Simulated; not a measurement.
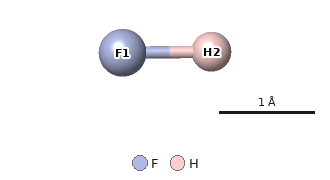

The input geometry (ball-and-stick view, seen on its broad side; atoms are numbered from 1 in the order of the input). Bond lengths as drawn: F–H 0.94 Å.

**Single-point calculation of HF**

The run: single-point calculation of HF. Method and program: RKS PBE0-D4/def2-TZVPPD.

The input adds 5 ghost centres (basis functions without nuclei or electrons, not drawn) at the places of a partner molecule, so the energy is that in the basis of the pair. The geometry: rigid move from PBE0-D4/def2-TZVP.

## The program's output
```
Functional definition: PBE0
  name "PBE0"
  cite "Adamo & Barone, J. Chem. Phys. 110, 6158 (1999) doi:10.1063/1.478522"
  cite "Perdew, Burke & Ernzerhof, Phys. Rev. Lett. 77, 3865 (1996) doi:10.1103/PhysRevLett.77.3865"
  parent pbe
  parameter a = 0.25
  parameter kappa = 0.804
  parameter beta = 0.06672455060314922
  exchange = (1 - a)*pbe_x(kappa = kappa, mu = beta*pi^2/3) + a*exact_x
  correlation = pbe_c(beta = beta)
880 factors; their error is unknown
mean field evaluation 1: about -2730.5107 eV, gradient 3.1e1 eV
mean field evaluation 2: about -2728.6758 eV, gradient 4.9e1 eV
mean field evaluation 4: about -2731.8984 eV, gradient 1.5e-1 eV
mean field evaluation 8: about -2731.9073 eV, gradient 8.3e-3 eV
mean field -2731.90734905 eV, -100.3957433245 hartree, gradient 2.6e-5 eV, S^2 0.000000; 0 other end points of the search recorded, 0 dependent functions left out
reference -2731.90737577 eV, -100.3957443063 hartree; 5, 5 occupied and 203, 203 virtual orbitals, 880 factors
Total energy: -2731.90889611 eV, -100.3958001776 hartree
```

This output came from the following input.

## Input
```yaml
crystal:
  periodic: [false, false, false]
  atoms:
    - {symbol: F, position_ang: [0.023001, 0.009762, -2.636917]}
    - {symbol: H, position_ang: [-0.379497, -0.101835, -1.793066]}
basis:
  gaussian:
    orbitals: "def2-TZVPPD.json"
    ghost_atoms:
      - {symbol: O, position_ang: [0.276205, 0.073141, 2.030781]}
      - {symbol: C, position_ang: [0.253427, 0.068453, 0.710880]}
      - {symbol: O, position_ang: [-0.716848, -0.196781, 0.048465]}
      - {symbol: H, position_ang: [-0.607279, -0.169095, 2.349605]}
      - {symbol: H, position_ang: [1.231775, 0.337141, 0.295534]}
hamiltonian: {xc: pbe0, dispersion: d4}
```

Launch command:
```bash
dft run in.yaml --threads 4 --pin off --events-out ev --progress --plain --max-ram 9574MiB
```

## Key numbers

- outcome: converged
- total energy: −2731.9089 eV
- mean-field energy: −2731.9074 eV
- dispersion energy: −0.0015 eV
- SCF solution under orbital rotations: stable
- hardware: 4 threads of Intel Xeon, 31 GiB of memory available, shared host
- wall time: 0.95 s (CPU time 3 s)
- peak memory: 0.45 GiB
